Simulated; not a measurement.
# B₂H₄OS: a spread of methods and bases, part 2 of 2

Gaussian basis; the settings change from run to run.

**8. HSE06/aug-cc-pVTZ**

Set apart from the defaults: atoms shaken by 0.08 Å.

The input, in.yaml:

```yaml
crystal:
  periodic: [false, false, false]
  atoms:
    - {symbol: B, position_ang: [0.144231, 1.148951, -0.135440]}
    - {symbol: B, position_ang: [0.081566, -0.735864, 0.040085]}
    - {symbol: O, position_ang: [0.994197, -1.514182, 0.387955]}
    - {symbol: S, position_ang: [-1.273440, -1.399351, -0.580058]}
    - {symbol: H, position_ang: [0.572071, 1.637148, -0.840347]}
    - {symbol: H, position_ang: [-0.341888, 1.845341, 0.927390]}
    - {symbol: H, position_ang: [1.842496, -1.063368, 0.970993]}
    - {symbol: H, position_ang: [-2.007487, -0.092364, -1.021649]}
basis:
  gaussian: {orbitals: aug-cc-pVTZ}
hamiltonian: {xc: {name: HSE06}}
output: {forces: true}
```

Run with:

```bash
$ dft run in.yaml --threads 2 --pin off --events-out ev --progress --plain --max-ram 4352MiB
```

Standard output:

```text
Functional definition: HSE06
  name "HSE06"
  cite "Heyd, Scuseria & Ernzerhof, J. Chem. Phys. 118, 8207 (2003) doi:10.1063/1.1564060"
  cite "Krukau, Vydrov, Izmaylov & Scuseria, J. Chem. Phys. 125, 224106 (2006) doi:10.1063/1.2404663"
  cite "Heyd & Scuseria, J. Chem. Phys. 120, 7274 (2004) doi:10.1063/1.1668634"
  cite "Ernzerhof & Perdew, J. Chem. Phys. 109, 3313 (1998) doi:10.1063/1.476928"
  cite "Perdew, Burke & Ernzerhof, Phys. Rev. Lett. 77, 3865 (1996) doi:10.1103/PhysRevLett.77.3865"
  parent pbe
  parameter a = 0.25
  parameter omega = 0.11/bohr
  # The whole range is PBE's own exchange, as in plane waves. The composition of these papers is wPBEh.
  exchange = pbe_x - a*pbe_x_sr(omega) + a*exact_x_sr(omega)
  correlation = pbe_c
1305 factors; their error is unknown
127 factors; integrals over basis functions are off by at most 2.4e-6 eV
mean field evaluation 1: about -14282.8722 eV, gradient 6.1e1 eV
mean field evaluation 2: about -14265.6803 eV, gradient 1.1e2 eV
mean field evaluation 4: about -14290.9582 eV, gradient 6.7e0 eV
mean field evaluation 8: about -14291.0737 eV, gradient 3.0e-1 eV
mean field evaluation 16: about -14291.1020 eV, gradient 5.7e-4 eV
mean field -14291.10200691 eV, -525.1883118969 hartree, gradient 4.0e-5 eV, S^2 0.000000; 0 other end points of the search recorded, 0 dependent functions left out
the calculation of the forces begins
reference -14291.10206994 eV, -525.1883142134 hartree; 19, 19 occupied and 261, 261 virtual orbitals, 1305 factors
Total energy: -14291.10206994 eV, -525.1883142134 hartree
Atom 0 at     0.144231     1.148951    -0.135440 Å, force    -4.996545    -6.348425    10.678525 eV/Å
Atom 1 at     0.081566    -0.735864     0.040085 Å, force     0.194682     8.899532    -0.685215 eV/Å
Atom 2 at     0.994197    -1.514182     0.387955 Å, force     8.755937    -2.184521     5.080386 eV/Å
Atom 3 at    -1.273440    -1.399351    -0.580058 Å, force    -6.742950     0.221491    -3.213233 eV/Å
Atom 4 at     0.572071     1.637148    -0.840347 Å, force     4.398558     5.312137    -7.970938 eV/Å
Atom 5 at    -0.341888     1.845341     0.927390 Å, force     0.681841    -1.144264    -2.062492 eV/Å
Atom 6 at     1.842496    -1.063368     0.970993 Å, force    -3.795919    -1.995734    -2.788064 eV/Å
Atom 7 at    -2.007487    -0.092364    -1.021649 Å, force     1.504394    -2.760216     0.961031 eV/Å
Dipole moment:     0.271224     0.192444     0.095108 e Å
```

It took 11 s on 2 threads of Arm Neoverse V2, shared host; peak memory 0.89 GiB.

Largest force 13.390 eV/Å, dipole 1.66 D.

**9. wB97X/def2-TZVPD**

Options: atoms shaken by 0.08 Å, the search for lower states set to full.

The input, in.yaml:

```yaml
crystal:
  periodic: [false, false, false]
  atoms:
    - {symbol: B, position_ang: [0.092844, 1.030737, -0.015870]}
    - {symbol: B, position_ang: [0.176677, -0.669606, -0.028917]}
    - {symbol: O, position_ang: [1.140900, -1.465407, 0.440393]}
    - {symbol: S, position_ang: [-1.286146, -1.341934, -0.657059]}
    - {symbol: H, position_ang: [0.549055, 1.712712, -1.034555]}
    - {symbol: H, position_ang: [-0.319567, 1.675134, 0.868189]}
    - {symbol: H, position_ang: [1.883722, -1.042896, 0.757510]}
    - {symbol: H, position_ang: [-2.041715, -0.213549, -0.908598]}
basis:
  gaussian: {orbitals: def2-TZVPD}
hamiltonian: {xc: {name: wB97X}}
scf: {lower_state_search: full}
output: {forces: true}
```

Same command.

Standard output:

```text
Functional definition: wB97X
  name "wB97X"
  cite "Chai & Head-Gordon, J. Chem. Phys. 128, 084106 (2008) doi:10.1063/1.2834918"
  cite "Becke, J. Chem. Phys. 107, 8554 (1997) doi:10.1063/1.475007"
  parameter omega = 0.3/bohr
  parameter cx = 0.157706
  parameter cx1 = 0.726479
  parameter cx2 = 1.04760
  parameter cx3 = -5.70635
  parameter cx4 = 13.2794
  parameter css1 = -4.33879
  parameter css2 = 18.2308
  parameter css3 = -31.7430
  parameter css4 = 17.2901
  parameter cos1 = 2.37031
  parameter cos2 = -11.3995
  parameter cos3 = 6.58405
  parameter cos4 = -3.78132
  # The coefficients of nought are those of the uniform gas.
  exchange = spin_sum(e_x_unif_sr(omega)*poly(b97_u_x, 1 - cx, cx1, cx2, cx3, cx4)) + cx*exact_x_sr(omega)
      + exact_x_lr(omega)
  correlation = spin_sum(e_c_pw_same_spin*poly(b97_u_same, 1, css1, css2, css3, css4))
      + integral(e_c_pw_opposite_spin*poly(b97_u_opposite, 1, cos1, cos2, cos3, cos4))
1014 factors; their error is unknown
375 factors; integrals over basis functions are off by at most 2.6e-5 eV
mean field evaluation 1: about -14297.6173 eV, gradient 4.7e1 eV
mean field evaluation 2: about -14297.5225 eV, gradient 5.1e1 eV
mean field evaluation 4: about -14301.5372 eV, gradient 1.4e0 eV
mean field evaluation 8: about -14301.5466 eV, gradient 4.4e-2 eV
mean field evaluation 16: about -14301.5550 eV, gradient 1.0e-4 eV
mean field -14301.55496155 eV, -525.5724508950 hartree, gradient 3.1e-5 eV, S^2 0.000000; 0 other end points of the search recorded, 0 dependent functions left out
the calculation of the forces begins
reference -14301.55490668 eV, -525.5724488784 hartree; 19, 19 occupied and 177, 177 virtual orbitals, 1014 factors
Total energy: -14301.55490668 eV, -525.5724488784 hartree
Atom 0 at     0.092844     1.030737    -0.015870 Å, force     1.644564     0.458549    -1.913622 eV/Å
Atom 1 at     0.176677    -0.669606    -0.028917 Å, force     0.474004     2.754374     0.621779 eV/Å
Atom 2 at     1.140900    -1.465407     0.440393 Å, force    -1.487850    -2.324395    -0.786754 eV/Å
Atom 3 at    -1.286146    -1.341934    -0.657059 Å, force    -2.475114    -0.841663    -1.065756 eV/Å
Atom 4 at     0.549055     1.712712    -1.034555 Å, force    -0.818817    -1.006672     1.406253 eV/Å
Atom 5 at    -0.319567     1.675134     0.868189 Å, force    -0.450063     0.299865     0.497521 eV/Å
Atom 6 at     1.883722    -1.042896     0.757510 Å, force     2.312367     1.318760     1.000157 eV/Å
Atom 7 at    -2.041715    -0.213549    -0.908598 Å, force     0.800908    -0.658818     0.240422 eV/Å
Dipole moment:     0.169114     0.266106     0.109610 e Å
```

Run time: 11 s. Hardware: 2 threads of Arm Neoverse V2, shared host; peak memory 0.53 GiB.

Largest force 2.870 eV/Å, dipole 1.60 D.

**10. B2PLYP/x2c-TZVPPall**

Options: charge +1, multiplicity 2, atoms shaken by 0.03 Å.

The input, in.yaml:

```yaml
crystal:
  periodic: [false, false, false]
  atoms:
    - {symbol: B, position_ang: [0.124030, 1.109763, 0.069659]}
    - {symbol: B, position_ang: [0.147359, -0.581549, 0.043497]}
    - {symbol: O, position_ang: [1.065507, -1.499959, 0.421104]}
    - {symbol: S, position_ang: [-1.323170, -1.357686, -0.601410]}
    - {symbol: H, position_ang: [0.492429, 1.698468, -0.872888]}
    - {symbol: H, position_ang: [-0.358811, 1.740704, 0.966768]}
    - {symbol: H, position_ang: [1.918183, -1.116705, 0.787432]}
    - {symbol: H, position_ang: [-1.964376, -0.157805, -0.914732]}
basis:
  gaussian: {orbitals: x2c-TZVPPall}
total_charge: 1
magnetization: {spin_polarized: true, initial_magnetization: 1}
hamiltonian: {xc: {name: B2PLYP}}
output: {forces: true}
```

The command is unchanged.

Standard output:

```text
Functional definition: B2PLYP
  name "B2PLYP"
  cite "Grimme, J. Chem. Phys. 124, 034108 (2006) doi:10.1063/1.2148954"
  cite "Becke, Phys. Rev. A 38, 3098 (1988) doi:10.1103/PhysRevA.38.3098"
  cite "Lee, Yang & Parr, Phys. Rev. B 37, 785 (1988) doi:10.1103/PhysRevB.37.785"
  parameter a = 0.53
  parameter c = 0.27
  exchange = (1 - a)*b88_x + a*exact_x
  correlation = (1 - c)*lyp_c + c*(mp2_os + mp2_ss)
1152 factors; integrals over basis functions are off by at most 8.2e-4 eV
mean field evaluation 1: about -14303.5875 eV, gradient 4.9e1 eV
mean field evaluation 2: about -14303.7679 eV, gradient 4.9e1 eV
mean field evaluation 4: about -14312.0212 eV, gradient 1.3e1 eV
mean field evaluation 8: about -14312.8358 eV, gradient 9.8e-1 eV
mean field evaluation 16: about -14312.8449 eV, gradient 6.2e-3 eV
mean field evaluation 32: about -14312.8449 eV, gradient 9.0e-6 eV
mean field -14312.84494697 eV, -525.9873502065 hartree, gradient 9.0e-6 eV, S^2 0.759512; 4 other end points of the search recorded, 0 dependent functions left out
8 core orbitals not correlated: weight in the atoms' cores, before any rotation towards them, 1.000 or more for the frozen orbitals, at most 0.000 for the correlated occupied ones
reference -14312.84510404 eV, -525.9873559786 hartree; 11, 10 occupied and 172, 173 virtual orbitals, 1152 factors
second order -19.14753010 eV of doubles, -0.00000000 eV of singles
the calculation of the forces begins
mean field evaluation 64: about -14312.7048 eV, gradient 5.8e-1 eV
Total energy: -14318.01493717 eV, -526.1773438417 hartree
Relativity: scalar
Atom 0 at     0.124030     1.109763     0.069659 Å, force    -0.151047    -0.182691     0.633093 eV/Å
Atom 1 at     0.147359    -0.581549     0.043497 Å, force     2.848803     1.364646     1.262907 eV/Å
Atom 2 at     1.065507    -1.499959     0.421104 Å, force     0.835072     0.984300     0.244744 eV/Å
Atom 3 at    -1.323170    -1.357686    -0.601410 Å, force    -2.708488    -0.438493    -1.102505 eV/Å
Atom 4 at     0.492429     1.698468    -0.872888 Å, force     0.157031     0.208151    -0.404701 eV/Å
Atom 5 at    -0.358811     1.740704     0.966768 Å, force     0.101018    -0.213228    -0.181387 eV/Å
Atom 6 at     1.918183    -1.116705     0.787432 Å, force    -1.364250    -0.733673    -0.519175 eV/Å
Atom 7 at    -1.964376    -0.157805    -0.914732 Å, force     0.281862    -0.989012     0.067024 eV/Å
Dipole moment:    -0.162590     0.205455    -0.093596 e Å
```

Run time: 34 s. Hardware: 2 threads of Arm Neoverse V2, shared host; peak memory 0.93 GiB.

Largest force 3.402 eV/Å, ⟨S²⟩ 0.760.

**11. The runs in one table**

| level | charge | multiplicity | geometry | functions | energy (eV) | time |
| --- | --- | --- | --- | --- | --- | --- |
| wB97X-V/cc-pVTZ-DK | 0 | 1 | relaxed | 180 | -14331.728 | 8.5 s |
| wB97M-V/aug-cc-pVTZ | 0 | 1 | shaken | 280 | -14298.079 | 9.5 s |
| BLYP/cc-pVTZ-DK | 1 | 2 | shaken | 180 | -14315.938 | 11 s |
| B97/STO-3G | 0 | 1 | relaxed, point charge | 28 | -14134.181 | 1.2 s |
| wB97M-V/def2-SVPD | 0 | 1 | relaxed | 122 | -14321.328 | 6 s |
| wB97M-V/aug-cc-pVDZ | 0 | 1 | relaxed | 132 | -14299.586 | 11 s |
| HSE06/aug-cc-pVTZ | 0 | 1 | shaken | 280 | -14291.102 | 11 s |
| wB97X/def2-TZVPD | 0 | 1 | shaken | 196 | -14301.555 | 11 s |
| B2PLYP/x2c-TZVPPall | 1 | 2 | shaken | 191 | -14318.015 | 34 s |

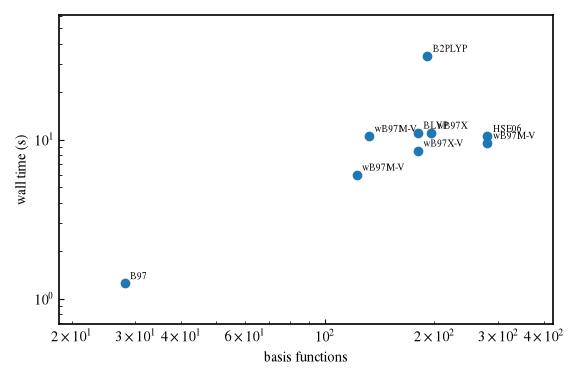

Wall time against the number of basis functions (shared host).

**12. Results**

What follows sums up all 2 parts.

```
                                         quantity                      value
                                             runs                          9
                                         quickest          B97/STO-3G, 1.2 s
                                          slowest  B2PLYP/x2c-TZVPPall, 34 s
spread of total energies, same state and geometry                    32.1 eV
                  dipole, same state and geometry             2.12 to 2.16 D
```

B2PLYP/x2c-TZVPPall took 27 times as long as B97/STO-3G. The jobs differ in tasks and options as well as level. The totals spread over 32 eV; they can't be compared across methods or bases. Some of these runs are scalar-relativistic and others not, which shifts the totals of all-electron atoms past neon by eV; core potentials, where a basis has them, take the core out of the total altogether. At the PBE0-D4/def2-TZVP geometry and in the same state, runs without warnings or point charges leave forces up to 0.40 eV/Å (wB97M-V/aug-cc-pVDZ), against 13.4 eV/Å where the atoms were moved. At that geometry and state the dipole changes by 2 % between the lowest and highest value.
